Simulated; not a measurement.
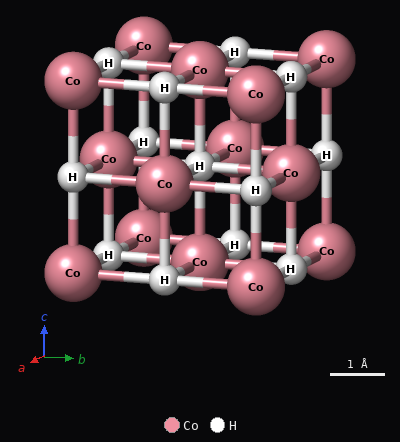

The input geometry (ball-and-stick view of the cell 4 times as large as that of the calculation, set on its symmetry axes, seen slightly off an axis). Near neighbours in the crystal (not all of them lie inside the picture): Co has 6 H at 1.84 Å; H has 6 Co at 1.84 Å.

Run report: CoH, single-point calculation

- system: CoH (2 atoms in the cell)
- method: DFT r2SCAN, scalar-relativistic, plane waves, PAW; levels and slopes on a dense k mesh at the converged density, spin-polarised

The structure derives from a Materials Project entry.

## Input file
```yaml
crystal:
  lattice:
    - [0.0, 1.84296171, 1.84296171]
    - [1.84296171, 0.0, 1.84296171]
    - [1.84296171, 1.84296171, 0.0]
  atoms:
    - { symbol: Co, position: [0.0, 0.0, 0.0], spin: 3.0 }
    - { symbol: H, position: [0.5, 0.5, 0.5] }
basis:
  ecutwfc: 500
kpoints:
  mp_grid: { grid: [18, 18, 18] }
hamiltonian:
  xc: r2scan
scf:
  occupations: { method: gaussian, width: 0.05 }
output:
  forces: true
  eigenvalues: true
  eigenstates:
    nscf_kmesh: { grid: [34, 34, 34] }
    top_band: c6
    de_dk: true
    localisation: true
  stress: true
  populations: true
checkpoint:
  write: ck
  compress: false
  write_wavefunctions: false
  write_every: 100000
magnetization:
  spin_polarized: true
```

Machine: 1 thread of Arm Neoverse V2, 24 GiB of memory available, shared host.

Launch command:
```bash
dft run input.yaml --threads 1 --pin off --max-ram 3072MiB --backend cpu --events-out ev --progress --plain --runs-dir out
```

## What the program printed
```
Engine: dft, aarch64-unknown-linux-gnu
Pseudopotentials: kind: paw
Pseudopotential: Co, paw, valence charge 17, recommended cutoff 500 eV (meta_gga), Co.paw
Pseudopotential: H, paw, valence charge 1, recommended cutoff 500 eV (meta_gga), H.paw
Functional definition: r2SCAN
  parameter k0 = 0.174
  parameter k1 = 0.065
  parameter a1 = 4.9479
  exchange = r2scan_x(k0 = k0, k1 = k1, a1 = a1)
  correlation = r2scan_c
Crystal: 2 atoms, lattice volume = 12.519 Å³
Basis set: ecut = 500 eV, 331 PW (Γ), exchange–correlation on 80×80×80 points (64 copies of the dense FFT grid, shifted against one another)
Bands: 15, of which v1, the nominal top of the filled ones, is band 9 counted from 1 (8 counted from 0)
Symmetry: 48 space group operations
Space group: Fm-3m (ITA 225), of the structure as read, at distance tolerance 2.3e-5 Å
Magnetic group: BNS 225.116 (UNI 1618), of the structure as read, at distance tolerance 2.3e-5 Å
k-points: 195 of 5832
Non-local potential: Co, projectors of the file, l = 0: 3, l = 1: 2, l = 2: 3, l = 3: 1
Non-local potential: H, projectors of the file, l = 0: 2, l = 1: 1
PAW form: soft (Blöchl's): semilocal exchange-correlation on the pseudo side does not see the compensation charge
PAW frozen core: Co, regenerated for the run's functional (the file was generated under x = pbe(κ = 0.804, μ = 0.2195149727645171), c = pbe(β = 0.06672455060314922))
PAW one-centre angular grid: Co, 590 points (default); XC on 160 Gauss nodes
PAW one-centre angular grid: H, 302 points (default); XC on 160 Gauss nodes
Initial density: superposition of atomic densities (chi_scale 0.1, normalization cell)
Starting moments: Σ|m| = 3 μB on 1 of 2 sites
Initial wavefunctions: pseudopotential atomic-orbital guess
Functional: x = r2scan, c = r2scan; τ floored in thin density (d = 2e-4 eV/Å³)
SCF iter   1: F=—  HF=-5145.702573 eV  |F-HF|=—  |Δ(HF+E_count)|=         —  Δρ=1.20e-1 (↑1.20e-1 ↓4.53e-2)  dr2=1.37e0  dr2_τ=3.03e-2  dr2_m=4.86e-1  M=1.996 μB ∫|m|=2.284 μB  β_m=0.90  ethr=3.10e-3  ⟨swp⟩=5.3  Hψ=27495  notcnv=0
Mixer restart at iter 1: flushing history
preconditioner: auto → none  [metal: Δε(μ)=0.015 eV  Ē_g=16.623 eV  σ=0.050 eV  W_gap=0.17  n_scr=0 (ndim 8)  ℏωp=33.2 eV  f_vac=0.000  D(μ)=0.49/eV (n_scr^D=0)]
SCF iter   2: F=—  HF=-5145.741216 eV  |F-HF|=—  |Δ(HF+E_count)|=   3.86e-2  Δρ=3.35e-2 (↑2.33e-2 ↓3.35e-2)  dr2=1.53e-1  dr2_τ=3.49e-3  dr2_m=1.53e-2  M=1.904 μB ∫|m|=2.245 μB  β_m=1.00  ethr=3.10e-3  ⟨swp⟩=2.6  Hψ=12918  notcnv=0  defer=556  κ⁻¹=1.0e0(r=1)
SCF iter   3: F=—  HF=-5146.175993 eV  |F-HF|=—  |Δ(HF+E_count)|=         —  Δρ=5.61e-2 (↑5.61e-2 ↓2.43e-2)  dr2=2.45e-1  dr2_τ=1.95e-3  dr2_m=1.27e-1  M=1.731 μB ∫|m|=2.047 μB  β_m=1.00  ethr=8.51e-4  ⟨swp⟩=2.5  Hψ=10738  notcnv=0  defer=560
Mixer restart at iter 3: flushing history
SCF iter   4: F=—  HF=-5148.128497 eV  |F-HF|=—  |Δ(HF+E_count)|=    1.95e0  Δρ=1.75e-1 (↑8.67e-2 ↓1.75e-1)  dr2=4.99e0  dr2_τ=1.31e-2  dr2_m=2.40e-1  M=1.450 μB ∫|m|=1.705 μB  β_m=1.00  ethr=2.78e-4  ⟨swp⟩=3.4  Hψ=14296  notcnv=0  defer=565
SCF iter   5: F=—  HF=-5147.278810 eV  |F-HF|=—  |Δ(HF+E_count)|=   8.50e-1  Δρ=2.39e-2 (↑1.79e-2 ↓2.39e-2)  dr2=6.71e-2  dr2_τ=1.70e-2  dr2_m=3.30e-3  M=1.514 μB ∫|m|=1.763 μB  β_m=1.00  ethr=2.78e-4  ⟨swp⟩=3.8  Hψ=17304  notcnv=0  defer=536  κ⁻¹=1.0e0(r=1)
SCF iter   6: F=—  HF=-5147.258537 eV  |F-HF|=—  |Δ(HF+E_count)|=   2.03e-2  Δρ=8.26e-3 (↑6.61e-3 ↓8.26e-3)  dr2=2.55e-2  dr2_τ=2.60e-4  dr2_m=1.97e-4  M=1.496 μB ∫|m|=1.753 μB  β_m=1.00  ethr=2.78e-4  ⟨swp⟩=2.9  Hψ=13829  notcnv=0  defer=540  κ⁻¹=3.1e-3(r=2)
SCF iter   7: F=—  HF=-5147.281889 eV  |F-HF|=—  |Δ(HF+E_count)|=   2.34e-2  Δρ=6.71e-3 (↑3.47e-3 ↓6.71e-3)  dr2=9.83e-3  dr2_τ=9.35e-5  dr2_m=8.25e-4  M=1.481 μB ∫|m|=1.738 μB  β_m=1.00  ethr=1.42e-4  ⟨swp⟩=2.0  Hψ=8278  notcnv=0  defer=540  κ⁻¹=2.2e-4(r=3)
SCF iter   8: F=—  HF=-5147.299060 eV  |F-HF|=—  |Δ(HF+E_count)|=   1.72e-2  Δρ=5.63e-3 (↑3.05e-3 ↓5.63e-3)  dr2=2.07e-3  dr2_τ=2.85e-5  dr2_m=1.79e-3  M=1.446 μB ∫|m|=1.703 μB  β_m=1.00  ethr=5.46e-5  ⟨swp⟩=2.3  Hψ=8330  notcnv=0  defer=540  κ⁻¹=2.6e-6(r=4)
SCF iter   9: F=—  HF=-5147.304061 eV  |F-HF|=—  |Δ(HF+E_count)|=   5.00e-3  Δρ=5.58e-3 (↑5.58e-3 ↓4.12e-3)  dr2=3.85e-4  dr2_τ=3.30e-5  dr2_m=2.65e-3  M=1.399 μB ∫|m|=1.650 μB  β_m=1.00  ethr=1.15e-5  ⟨swp⟩=2.1  Hψ=10218  notcnv=0  defer=542  κ⁻¹=1.9e-6(r=5)
SCF iter  10: F=—  HF=-5147.306584 eV  |F-HF|=—  |Δ(HF+E_count)|=   2.52e-3  Δρ=1.12e-3 (↑1.08e-3 ↓1.12e-3)  dr2=8.95e-6  dr2_τ=2.71e-6  dr2_m=1.27e-4  M=1.400 μB ∫|m|=1.651 μB  β_m=1.00  ethr=2.14e-6  ⟨swp⟩=2.2  Hψ=9288  notcnv=0  defer=541  κ⁻¹=2.5e-7(r=6)
SCF iter  11: F=—  HF=-5147.307201 eV  |F-HF|=—  |Δ(HF+E_count)|=   6.17e-4  Δρ=2.70e-4 (↑2.41e-4 ↓2.70e-4)  dr2=2.67e-6  dr2_τ=2.08e-7  dr2_m=3.06e-6  M=1.399 μB ∫|m|=1.648 μB  β_m=1.00  ethr=4.97e-8  ⟨swp⟩=2.0  Hψ=9402  notcnv=0  defer=541  κ⁻¹=1.2e-7(r=7)
SCF iter  12: F=—  HF=-5147.307278 eV  |F-HF|=—  |Δ(HF+E_count)|=   7.73e-5  Δρ=2.08e-4 (↑2.08e-4 ↓1.66e-4)  dr2=1.36e-6  dr2_τ=4.19e-8  dr2_m=2.37e-6  M=1.398 μB ∫|m|=1.646 μB  β_m=1.00  ethr=1.48e-8  ⟨swp⟩=2.0  Hψ=9398  notcnv=0  defer=541  κ⁻¹=4.9e-8(r=8)
SCF iter  13: F=—  HF=-5147.307300 eV  |F-HF|=—  |Δ(HF+E_count)|=   2.17e-5  Δρ=1.34e-4 (↑1.02e-4 ↓1.34e-4)  dr2=2.27e-7  dr2_τ=1.34e-8  dr2_m=1.44e-6  M=1.397 μB ∫|m|=1.645 μB  β_m=1.00  ethr=7.55e-9  ⟨swp⟩=2.0  Hψ=9408  notcnv=0  defer=541  κ⁻¹=1.1e-6(r=8)
SCF iter  14: F=—  HF=-5147.307299 eV  |F-HF|=—  |Δ(HF+E_count)|=   1.06e-6  Δρ=2.50e-5 (↑1.49e-5 ↓2.50e-5)  dr2=1.59e-8  dr2_τ=2.40e-9  dr2_m=3.59e-8  M=1.397 μB ∫|m|=1.644 μB  β_m=1.00  ethr=1.26e-9  ⟨swp⟩=2.0  Hψ=9411  notcnv=0  defer=541  κ⁻¹=1.7e-6(r=8)
SCF iter  15: F=—  HF=-5147.307300 eV  |F-HF|=—  |Δ(HF+E_count)|=   1.27e-6  Δρ=1.04e-5 (↑8.40e-6 ↓1.04e-5)  dr2=1.62e-8  dr2_τ=1.00e-9  dr2_m=1.90e-9  M=1.397 μB ∫|m|=1.645 μB  β_m=1.00  ethr=8.83e-11  ⟨swp⟩=2.0  Hψ=9401  notcnv=0  defer=541  κ⁻¹=1.3e-7(r=8)
SCF iter  16: F=—  HF=-5147.307301 eV  |F-HF|=—  |Δ(HF+E_count)|=   8.08e-7  Δρ=7.54e-6 (↑7.54e-6 ↓5.22e-6)  dr2=2.41e-9  dr2_τ=3.10e-10  dr2_m=2.66e-9  M=1.397 μB ∫|m|=1.645 μB  β_m=1.00  ethr=8.83e-11  ⟨swp⟩=2.0  Hψ=9401  notcnv=0  defer=541  κ⁻¹=3.1e-8(r=8)
SCF iter  17: F=—  HF=-5147.307302 eV  |F-HF|=—  |Δ(HF+E_count)|=   5.99e-7  Δρ=1.76e-6 (↑1.76e-6 ↓1.15e-6)  dr2=1.08e-10  dr2_τ=2.92e-11  dr2_m=9.12e-11  M=1.397 μB ∫|m|=1.645 μB  β_m=1.00  ethr=1.34e-11  ⟨swp⟩=3.3  Hψ=12298  notcnv=0  defer=541  κ⁻¹=3.1e-8(r=8)
SCF iter  18: F=—  HF=-5147.307302 eV  |F-HF|=—  |Δ(HF+E_count)|=   1.80e-8  Δρ=8.00e-7 (↑7.54e-7 ↓8.00e-7)  dr2=4.71e-11  dr2_τ=7.01e-12  dr2_m=2.18e-12  M=1.397 μB ∫|m|=1.645 μB  β_m=1.00  ethr=1.00e-12  ⟨swp⟩=2.9  Hψ=10904  notcnv=0  defer=541  κ⁻¹=5.2e-8(r=8)
SCF iter  19: F=—  HF=-5147.307302 eV  |F-HF|=—  |Δ(HF+E_count)|=  5.62e-10  Δρ=6.03e-7 (↑2.11e-7 ↓6.03e-7)  dr2=9.41e-12  dr2_τ=8.17e-13  dr2_m=1.47e-11  M=1.397 μB ∫|m|=1.645 μB  β_m=1.00  ethr=1.00e-12  ⟨swp⟩=2.0  Hψ=9401  notcnv=0  defer=541  κ⁻¹=1.2e-6(r=8)
SCF iter  20: F=—  HF=-5147.307302 eV  |F-HF|=—  |Δ(HF+E_count)|=  1.44e-10  Δρ=1.42e-7 (↑1.42e-7 ↓1.36e-7)  dr2=4.73e-12  dr2_τ=7.77e-14  dr2_m=1.12e-13  M=1.397 μB ∫|m|=1.645 μB  β_m=1.00  ethr=1.00e-12  ⟨swp⟩=2.0  Hψ=9368  notcnv=0  defer=541  κ⁻¹=2.8e-7(r=8)
SCF iter  21: F=—  HF=-5147.307302 eV  |F-HF|=—  |Δ(HF+E_count)|=  2.09e-11  Δρ=3.00e-8 (↑2.12e-8 ↓3.00e-8)  dr2=4.94e-14  dr2_τ=9.59e-15  dr2_m=2.32e-14  M=1.397 μB ∫|m|=1.645 μB  β_m=1.00  ethr=1.00e-12  ⟨swp⟩=1.2  Hψ=6378  notcnv=0  defer=541  κ⁻¹=1.1e-7(r=8)
SCF iter  22: F=-5147.307302 eV  HF=-5147.307302 eV  |F-HF|=2.73e-12  |Δ(HF+E_count)|=  9.09e-13  Δρ=2.69e-8 (↑2.69e-8 ↓1.45e-8)  dr2=3.11e-14  dr2_τ=5.30e-15  dr2_m=3.84e-14  M=1.397 μB ∫|m|=1.645 μB  ethr=1.00e-12  ⟨swp⟩=7.9  Hψ=26735  notcnv=0
SCF 1 converged in 22 iterations: F = -5147.307302 eV  dr2 = 3.11e-14
  greatest PAW one-centre occupation: 1.005 electrons in one spin orbital (limit 2), on the Co atom at site 0 (counted from 0), in its partial waves of l = 1
```

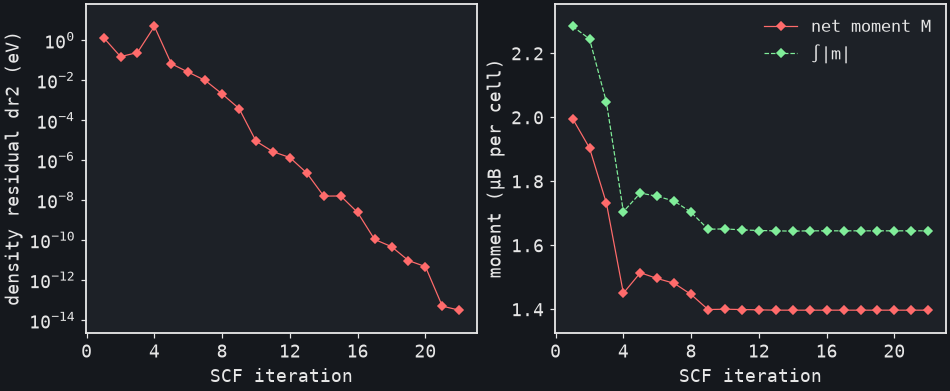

Convergence of the self-consistent field: density residual dr2 and magnetic moment against the SCF iteration. The residual comes down, with one marked jump up, by a factor of about 20, at step 4. The net moment goes from 2.0 to 1.4 μB per cell.

```
this state was not tested for a lower state beside it, because the mixer in use, unlike msr1, does not test its closes by its own steps (another_mixer; see scf.mixing.algorithm and scf.lower_state_search)
NSCF: frozen V_eff on 1059 k-points
SCF converged after 22 iterations
Magnetization: 1.3968 μB (9.6984 up, 8.3016 down)
Absolute magnetization: 1.6456 μB (∫|ρ↑−ρ↓|, with the PAW one-centre terms)
Spin contamination: 0.0438 ħ² per cell (⟨S²⟩ above its minimum at these occupations)
Per-site moments (μB) at R_I (Å): [(1.448717397638914, 0.760221705375), (-0.026743495528439062, 0.760221705375)]
Free energy (F): -5147.307302 eV
Harris-Foulkes:  -5147.307302 eV  (|F-HF|=2.73e-12)
Internal energy: -5147.306207 eV  (E = F + TS)
E sigma→0 (E₀):  -5147.306754 eV
Entropy (-TS):   -0.001095 eV (-0.547 meV/atom)
Fermi energy:    17.852645 eV
--- Per-component energies (eV) ---
  E_band       = -278.125400
  E_kinetic    = 468.348408
  E_local      = -2960.661992  (includes V_loc(G=0)·N_el)
  E_nonlocal   = 462.958486
  E_hartree    = 1245.851208
  E_xc         = -166.814116
  E_vxc        = -242.955191  (∫ρ·V_xc dr)
  E_paw        = -1527.153668  (= ΣΔE_a)
  E_vpaw       = -512.860796  (= ΣTr[D̂ρ^β])
  E_aug_tail   = -0.000315  (compensation charges beyond the density's cutoff)
  E_vtau       = 15.343572  (kinetic-family band-sum trace: ∫τ·v_τ [+ j·A + Jᵃ·Aᵃ] dr)
  E_ewald      = -2669.539012
  E_core_change = -0.295206  (= ΣΔE_core)
  E_smearing   = -0.001095  (= −TS)
  E_closure    = 0.000000  (closes the sum)
  Σ components = -5147.307302   (vs F -5147.307302, Δ=0.00e0)
--- Forces (eV/Å), atoms counted from 1 ---
  atom   1  Co    -0.00000000     0.00000000    -0.00000000
  atom   2  H      0.00000000    -0.00000000     0.00000000
  max |Σ_I F_I| component: 1.97e-31 eV/Å
--- Stress (GPa, compression-positive) ---
       -0.692415      -0.000000       0.000000
       -0.000000      -0.692415       0.000000
        0.000000       0.000000      -0.692415
  P = ⅓ Tr σ = -0.6924 GPa (-6.924 kbar)
--- Band table (eV; the first three rows and the last of 390) ---
  k-point 0 ↑: bands = ["-82.1938", "-43.9243", "-43.9243", "-43.9243", "4.5895", "14.3936", "14.3936", "14.3936", "15.6977", "15.6977", "33.0984", "39.0142", "39.4917", "39.4917", "39.4917"]
  k-point 1 ↑: bands = ["-82.1929", "-43.9306", "-43.9252", "-43.9252", "4.6964", "14.3608", "14.4195", "14.4195", "15.6814", "15.6814", "32.4980", "38.4667", "39.4174", "39.4174", "39.7514"]
  k-point 2 ↑: bands = ["-82.1903", "-43.9487", "-43.9277", "-43.9277", "5.0137", "14.2647", "14.4875", "14.4875", "15.6426", "15.6426", "31.0462", "37.1347", "39.2387", "39.2387", "40.7017"]
  k-point 194 ↓: bands = ["-79.7371", "-41.6960", "-41.6730", "-41.6209", "10.0951", "15.0813", "15.4730", "16.9374", "19.0248", "21.8786", "23.1735", "24.5670", "26.8191", "41.6554", "42.9484"]
--- Löwdin populations: 2 sites ---
  site symbol       q [e]    m [muB]
     0     Co     16.5722     1.4654
     1      H      1.2148     0.0100
  spilling = 0.011830 (of n_electrons = 18.000000)
--- Fermi surface from the table of eigenstates, both spin states counted (twice the sheets' area in a run without spin) ---
  How far the three rows differ hints at the mesh's error and does not bound it.
  reading                E - E_F (eV)   area (Å⁻²)  resistivity times mean free path along x, y, z (Ω·m²), under one mean free path over the surface
  by tetrahedra                0.0035       45.957  6.6522e-16  6.6522e-16  6.6522e-16
  by the states' slopes        0.0018       46.138  6.6261e-16  6.6261e-16  6.6261e-16
  on every second point        0.0067       45.465  6.7242e-16  6.7242e-16  6.7242e-16
```

## Summary

| quantity | value |
| --- | --- |
| outcome | converged |
| space group (tolerance 0.01 Å) | Fm-3m (225) |
| electrons treated | 18 |
| free energy | −5147.3073 eV |
| Fermi energy | 17.853 eV |
| net moment of the cell | 1.40 μB |
| integrated absolute moment | 1.65 μB |
| pressure | −0.69 GPa |
| largest force (length of the vector) | under 0.001 eV/Å |
| wall time | 41 s |
| peak memory | 0.49 GiB |

## Notes

The electronic state found may not be the lowest one. The program warns: the state was not tested for a lower one.
